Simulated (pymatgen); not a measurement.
# NiHg₄ seen with X-rays and with neutrons

NiHg₄, cubic, space group Im3̄m (No. 229), a = 6.094 Å (computed by DFT). Both patterns were computed from this one structure by kinematic theory, for Co Kα radiation (1.7903 Å) and neutrons of 1.225 Å (nuclear scattering alone). The axis Q = 4π sin θ/λ doesn’t depend on the wavelength, so lines of the same planes stand at the same place.

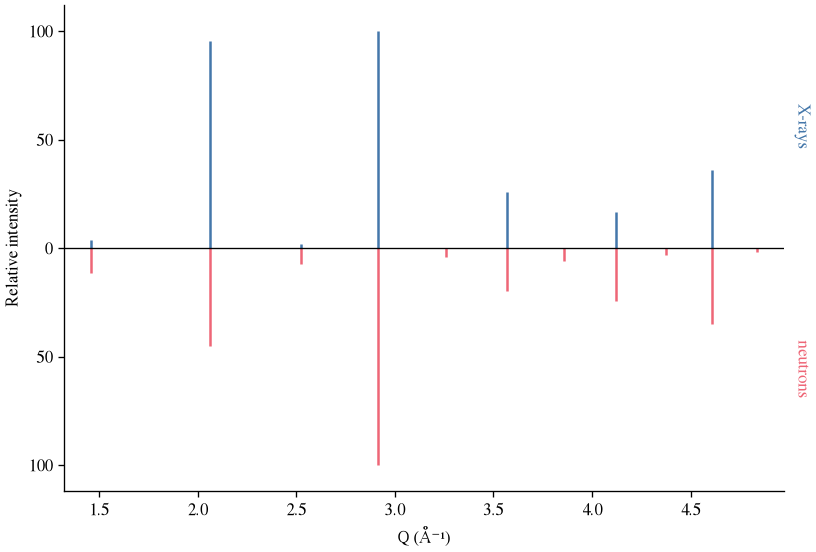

(220), at d = 2.155 Å, is the strongest line with both in the range shown. (200) goes from 95 % with X-rays to 45 % with neutrons. X-rays scatter from electrons, so Hg with 80 of them outweighs Ni with 28, and the atoms' scattering falls off towards high Q. Neutrons scatter from nuclei, without such a fall-off, and with scattering lengths that have nothing to do with the number of electrons: 12.7 fm for Hg and 10.3 fm for Ni. The X-ray pattern was computed with the atoms at rest, the neutron pattern with B factors of 0.7 to 1.1 Å². Both patterns are scaled to their strongest line in the range shown; lines under about 1 % are missing. The structure is taken as given: this run doesn't tell whether it is the form that the compound takes at room conditions.

Run times and hardware (pymatgen, NiHg4), all on 1 thread of Arm Neoverse V2, shared host:

| run | wall time |
| --- | --- |
| X-ray powder pattern | 1.2 s |
| neutron powder pattern | 1.2 s |
